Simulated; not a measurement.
# C₂H₆F₂NSc: a spread of methods and bases, part 2 of 2

Gaussian basis; the settings change from run to run. Earlier steps stand in the parts before.

## Step 6: wB97X/ANO-RCC-VTZP

This run has the search for lower states set to full.

Input file in.yaml:

```yaml
crystal:
  periodic: [false, false, false]
  atoms:
    - {symbol: C, position_ang: [-0.587654, -0.741500, 1.078449]}
    - {symbol: N, position_ang: [-0.006103, 0.013260, -0.006201]}
    - {symbol: C, position_ang: [1.217508, -0.582099, -0.488451]}
    - {symbol: Sc, position_ang: [-0.789095, 1.658412, -0.739422]}
    - {symbol: F, position_ang: [0.112375, 2.487380, -2.135357]}
    - {symbol: F, position_ang: [-2.373138, 2.263652, 0.017571]}
    - {symbol: H, position_ang: [0.095391, -0.810866, 1.938012]}
    - {symbol: H, position_ang: [-0.829903, -1.770581, 0.774322]}
    - {symbol: H, position_ang: [-1.513138, -0.273647, 1.428382]}
    - {symbol: H, position_ang: [1.641078, 0.004956, -1.309297]}
    - {symbol: H, position_ang: [1.053496, -1.604188, -0.860808]}
    - {symbol: H, position_ang: [1.979183, -0.644798, 0.302820]}
basis:
  gaussian: {orbitals: ANO-RCC-VTZP}
hamiltonian: {xc: {name: wB97X}}
scf: {lower_state_search: full}
```

On the command line:

```console
$ dft run in.yaml --threads 4 --pin off --events-out ev --progress --plain --max-ram 11315MiB
```

Log:

```text
Functional definition: wB97X
  name "wB97X"
  cite "Chai & Head-Gordon, J. Chem. Phys. 128, 084106 (2008) doi:10.1063/1.2834918"
  cite "Becke, J. Chem. Phys. 107, 8554 (1997) doi:10.1063/1.475007"
  parameter omega = 0.3/bohr
  parameter cx = 0.157706
  parameter cx1 = 0.726479
  parameter cx2 = 1.04760
  parameter cx3 = -5.70635
  parameter cx4 = 13.2794
  parameter css1 = -4.33879
  parameter css2 = 18.2308
  parameter css3 = -31.7430
  parameter css4 = 17.2901
  parameter cos1 = 2.37031
  parameter cos2 = -11.3995
  parameter cos3 = 6.58405
  parameter cos4 = -3.78132
  # The coefficients of nought are those of the uniform gas.
  exchange = spin_sum(e_x_unif_sr(omega)*poly(b97_u_x, 1 - cx, cx1, cx2, cx3, cx4)) + cx*exact_x_sr(omega)
      + exact_x_lr(omega)
  correlation = spin_sum(e_c_pw_same_spin*poly(b97_u_same, 1, css1, css2, css3, css4))
      + integral(e_c_pw_opposite_spin*poly(b97_u_opposite, 1, cos1, cos2, cos3, cos4))
2002 factors; their error is unknown
480 factors; integrals over basis functions are off by at most 1.2e-5 eV
mean field evaluation 1: about -29895.7756 eV, gradient 7.7e1 eV
mean field evaluation 2: about -29881.4283 eV, gradient 1.3e2 eV
mean field evaluation 4: about -29907.1070 eV, gradient 2.6e0 eV
mean field evaluation 8: about -29907.1278 eV, gradient 2.2e-1 eV
mean field evaluation 16: about -29907.1579 eV, gradient 2.3e-4 eV
mean field evaluation 32: about -29907.1276 eV, gradient 2.9e-1 eV
mean field evaluation 64: about -29907.1579 eV, gradient 2.0e-5 eV
mean field -29907.15792094 eV, -1099.0677817949 hartree, gradient 3.9e-5 eV, S^2 0.000000; 3 other end points of the search recorded, 0 dependent functions left out
reference -29907.15784858 eV, -1099.0677791356 hartree; 32, 32 occupied and 261, 261 virtual orbitals, 2002 factors
Total energy: -29907.15784858 eV, -1099.0677791356 hartree
Relativity: scalar
```

Run time: 45 s. Hardware: 4 threads of Arm Neoverse V2, shared host; peak memory 1.8 GiB.

## Step 7: B97/def2-SVPD

Set apart from the defaults: unrestricted orbitals, high accuracy.

in.yaml, as its differences from that of step 6:

```diff
@@ -16,4 +16,5 @@
 basis:
-  gaussian: {orbitals: ANO-RCC-VTZP}
-hamiltonian: {xc: {name: wB97X}}
-scf: {lower_state_search: full}
+  gaussian: {orbitals: def2-SVPD}
+magnetization: {spin_polarized: true, initial_magnetization: 0}
+hamiltonian: {xc: {name: B97}}
+accuracy: high
```

Same command.

Log:

```text
Functional definition: B97
  name "B97"
  cite "Becke, J. Chem. Phys. 107, 8554 (1997) doi:10.1063/1.475007"
  parameter cx = 0.1943
  parameter cx0 = 0.8094
  parameter cx1 = 0.5073
  parameter cx2 = 0.7481
  parameter css0 = 0.1737
  parameter css1 = 2.3487
  parameter css2 = -2.4868
  parameter cos0 = 0.9454
  parameter cos1 = 0.7471
  parameter cos2 = -4.5961
  exchange = spin_sum(e_x_unif_s*poly(b97_u_x, cx0, cx1, cx2)) + cx*exact_x
  correlation = spin_sum(e_c_pw_same_spin*poly(b97_u_same, css0, css1, css2))
      + integral(e_c_pw_opposite_spin*poly(b97_u_opposite, cos0, cos1, cos2))
3953 factors; integrals over basis functions are off by at most 3.8e-9 eV
mean field evaluation 1: about -29772.9965 eV, gradient 5.8e1 eV
mean field evaluation 2: about -29610.7235 eV, gradient 2.2e2 eV
mean field evaluation 4: about -29786.3241 eV, gradient 1.0e1 eV
mean field evaluation 8: about -29786.9842 eV, gradient 3.4e-1 eV
mean field evaluation 16: about -29786.9847 eV, gradient 1.3e-4 eV
mean field -29786.98471247 eV, -1094.6514978399 hartree, gradient 3.2e-8 eV, S^2 0.000000; 0 other end points of the search recorded, 0 dependent functions left out
reference -29786.98471638 eV, -1094.6514979836 hartree; 32, 32 occupied and 156, 156 virtual orbitals, 3953 factors
Total energy: -29786.98471638 eV, -1094.6514979836 hartree
```

Wall time 44 s (4 threads of Arm Neoverse V2, shared host); peak memory 2.3 GiB.

⟨S²⟩ 0.000.

## Step 8: B2PLYP/def2-SVPD

This run has unrestricted orbitals, coordinates scaled by 0.92.

Input file in.yaml:

```yaml
crystal:
  periodic: [false, false, false]
  atoms:
    - {symbol: C, position_ang: [-0.540642, -0.682180, 0.992173]}
    - {symbol: N, position_ang: [-0.005615, 0.012199, -0.005705]}
    - {symbol: C, position_ang: [1.120108, -0.535531, -0.449375]}
    - {symbol: Sc, position_ang: [-0.725967, 1.525739, -0.680269]}
    - {symbol: F, position_ang: [0.103385, 2.288390, -1.964528]}
    - {symbol: F, position_ang: [-2.183287, 2.082559, 0.016165]}
    - {symbol: H, position_ang: [0.087759, -0.745997, 1.782971]}
    - {symbol: H, position_ang: [-0.763511, -1.628935, 0.712376]}
    - {symbol: H, position_ang: [-1.392087, -0.251755, 1.314111]}
    - {symbol: H, position_ang: [1.509791, 0.004559, -1.204553]}
    - {symbol: H, position_ang: [0.969217, -1.475853, -0.791943]}
    - {symbol: H, position_ang: [1.820848, -0.593214, 0.278595]}
basis:
  gaussian: {orbitals: def2-SVPD}
magnetization: {spin_polarized: true, initial_magnetization: 0}
hamiltonian: {xc: {name: B2PLYP}}
```

The command is unchanged.

Log:

```text
Functional definition: B2PLYP
  name "B2PLYP"
  cite "Grimme, J. Chem. Phys. 124, 034108 (2006) doi:10.1063/1.2148954"
  cite "Becke, Phys. Rev. A 38, 3098 (1988) doi:10.1103/PhysRevA.38.3098"
  cite "Lee, Yang & Parr, Phys. Rev. B 37, 785 (1988) doi:10.1103/PhysRevB.37.785"
  parameter a = 0.53
  parameter c = 0.27
  exchange = (1 - a)*b88_x + a*exact_x
  correlation = (1 - c)*lyp_c + c*(mp2_os + mp2_ss)
1884 factors; integrals over basis functions are off by at most 8.4e-4 eV
mean field evaluation 1: about -29755.8878 eV, gradient 5.3e1 eV
mean field evaluation 2: about -29755.8905 eV, gradient 5.3e1 eV
mean field evaluation 4: about -29766.4754 eV, gradient 6.4e0 eV
mean field evaluation 8: about -29766.6594 eV, gradient 1.7e-1 eV
mean field evaluation 16: about -29766.6595 eV, gradient 1.3e-5 eV
mean field -29766.65953550 eV, -1093.9045613631 hartree, gradient 3.6e-6 eV, S^2 0.000000; 1 other end points of the search recorded, 0 dependent functions left out
10 core orbitals not correlated: weight in the atoms' cores, before any rotation towards them, 1.000 or more for the frozen orbitals, at most 0.000 for the correlated occupied ones
reference -29766.65972067 eV, -1093.9045681681 hartree; 22, 22 occupied and 156, 156 virtual orbitals, 1884 factors
second order -36.98807892 eV of doubles, -0.00000000 eV of singles
Total energy: -29776.64650198 eV, -1094.2715756119 hartree
```

Wall time 11 s (4 threads of Arm Neoverse V2, shared host); peak memory 0.82 GiB.

⟨S²⟩ 0.000.

## Step 9: RPA/def2-TZVP

Set apart from the defaults: coordinates scaled by 1.05, density fitting with def2-universal-jkfit, correlated electrons set to all, high accuracy.

Input file in.yaml:

```yaml
crystal:
  periodic: [false, false, false]
  atoms:
    - {symbol: C, position_ang: [-0.617037, -0.778575, 1.132371]}
    - {symbol: N, position_ang: [-0.006408, 0.013923, -0.006511]}
    - {symbol: C, position_ang: [1.278384, -0.611204, -0.512873]}
    - {symbol: Sc, position_ang: [-0.828550, 1.741332, -0.776394]}
    - {symbol: F, position_ang: [0.117994, 2.611749, -2.242124]}
    - {symbol: F, position_ang: [-2.491794, 2.376834, 0.018450]}
    - {symbol: H, position_ang: [0.100160, -0.851409, 2.034912]}
    - {symbol: H, position_ang: [-0.871399, -1.859110, 0.813038]}
    - {symbol: H, position_ang: [-1.588795, -0.287329, 1.499801]}
    - {symbol: H, position_ang: [1.723131, 0.005203, -1.374762]}
    - {symbol: H, position_ang: [1.106171, -1.684397, -0.903848]}
    - {symbol: H, position_ang: [2.078142, -0.677038, 0.317961]}
basis:
  gaussian: {orbitals: def2-TZVP, fitting: {mean_field: def2-universal-jkfit}}
hamiltonian: {xc: {name: HF}}
correlation: {method: rpa, electrons: all}
accuracy: high
```

Launched as before.

Log:

```text
Functional definition: HF
  name "HF"
  cite "Fock, Z. Phys. 61, 126 (1930) doi:10.1007/BF01340294"
  parent pbe
  exchange = exact_x
  correlation = 0
753 factors; integrals over basis functions are off by at most 1.6e0 eV
mean field evaluation 1: about -29724.6797 eV, gradient 6.0e1 eV
mean field evaluation 2: about -29728.2319 eV, gradient 4.9e1 eV
mean field evaluation 4: about -29731.9563 eV, gradient 1.1e0 eV
mean field evaluation 8: about -29731.9610 eV, gradient 1.5e-8 eV
mean field -29731.96101102 eV, -1092.6294141082 hartree, gradient 1.5e-8 eV, S^2 0.000000; 0 other end points of the search recorded, 0 dependent functions left out
reference -29731.96101102 eV, -1092.6294141082 hartree; 32, 32 occupied and 204, 204 virtual orbitals, 753 factors
Total energy: -29778.42940998 eV, -1094.3370962724 hartree
```

Run time: 2 s. Hardware: 4 threads of Arm Neoverse V2, shared host.

## Step 10: The runs in one table

| level | charge | multiplicity | geometry | functions | energy (eV) | time |
| --- | --- | --- | --- | --- | --- | --- |
| revPBE0/x2c-TZVPPall | 0 | 1 | relaxed | 303 | -29902.042 | 7 s |
| wPBEh/def2-TZVPD | 0 | 1 | scaled | 293 | -29780.095 | 29 s |
| HF/def2-TZVP | 0 | 1 | shaken | 236 | -29729.851 | 3.1 s |
| wB97M-V/def2-SVPD | 0 | 1 | shaken | 188 | -29773.272 | 10 s |
| wB97X/ANO-RCC-VTZP | 0 | 1 | relaxed | 293 | -29907.158 | 45 s |
| B97/def2-SVPD | 0 | 1 | relaxed | 188 | -29786.985 | 44 s |
| B2PLYP/def2-SVPD | 0 | 1 | scaled | 188 | -29776.647 | 11 s |
| RPA/def2-TZVP | 0 | 1 | scaled | 236 | -29778.429 | 2 s |

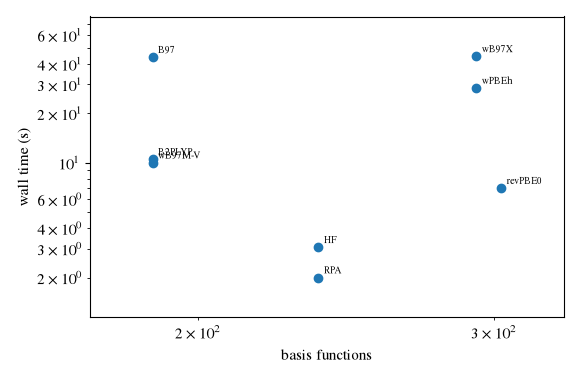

Wall time against the number of basis functions (shared host).

## Step 11: Results

What follows sums up all 2 parts.

| quantity | value |
| --- | --- |
| runs | 8 |
| quickest | RPA/def2-TZVP, 2 s |
| slowest | wB97X/ANO-RCC-VTZP, 45 s |
| spread of total energies, same state and geometry | 120.2 eV |

In words: wB97X/ANO-RCC-VTZP took 22 times as long as RPA/def2-TZVP. The jobs differ in tasks and options as well as level. The totals spread over 120 eV; they can't be compared across methods or bases. Some of these runs are scalar-relativistic and others not, which shifts the totals of all-electron atoms past neon by several eV an atom and more; core potentials, where a basis has them, take the core out of the total altogether. At the PBE0-D4/def2-TZVP geometry and in the same state, the sound runs without point charges leave forces up to 0.14 eV/Å (revPBE0/x2c-TZVPPall), against 10.4 eV/Å where the atoms were moved.
